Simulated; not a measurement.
# Infrared and Raman spectrum of MgF₂ from first principles

Sellaite (MgF₂) in the tetragonal space group P4₂/mnm, with a = 4.557 Å and c = 3.014 Å. Zone-centre modes computed with LDA by linear response, at the computed lattice constants. Each line is drawn with a width of 8 cm⁻¹, chosen for the plot; the lines are those of transverse modes, and the longitudinal ones of polar modes lie higher.

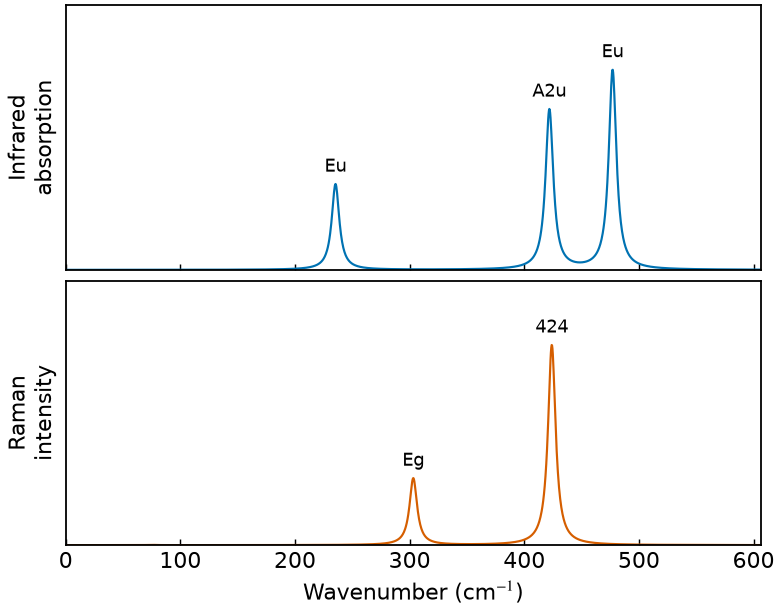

**At which wavenumber is the strongest infrared line?** 477.0 cm⁻¹.

**How many lines does the infrared spectrum show, counting those above 3 % of the strongest?** Three, although there are 15 optical modes at the zone centre.

**Is there a mode that shows in both spectra, and what does that say about the crystal?** No. That fits a crystal with a centre of inversion.

| frequency (cm⁻¹) | modes | infrared (strongest = 100) | Raman (strongest = 100) |
| --- | --- | --- | --- |
| 74.8 | 1 | 0 | 0.2 |
| 200.7 | 1 | 0 | 0 |
| 235.3 | 2 | 43 | 0 |
| 287.3 | 1 | 0 | 0 |
| 303.2 | 2 | 0 | 33 |
| 421.9 | 1 | 79 | 0 |
| 424.0 | 1 | 0 | 100 |
| 424.6 | 2 | 2.4 | 0 |
| 445.9 | 1 | 0 | 0 |
| 477.0 | 2 | 100 | 0 |
| 523.8 | 1 | 0 | 0 |

Cost of the run (DFPT phonons and Raman tensors, LDA, MgF2, 6 atoms, k-mesh 8×8×8, cutoff 420 eV): 2 min of wall time on 4 threads of Intel Xeon 6975P-C (Granite Rapids), shared host.
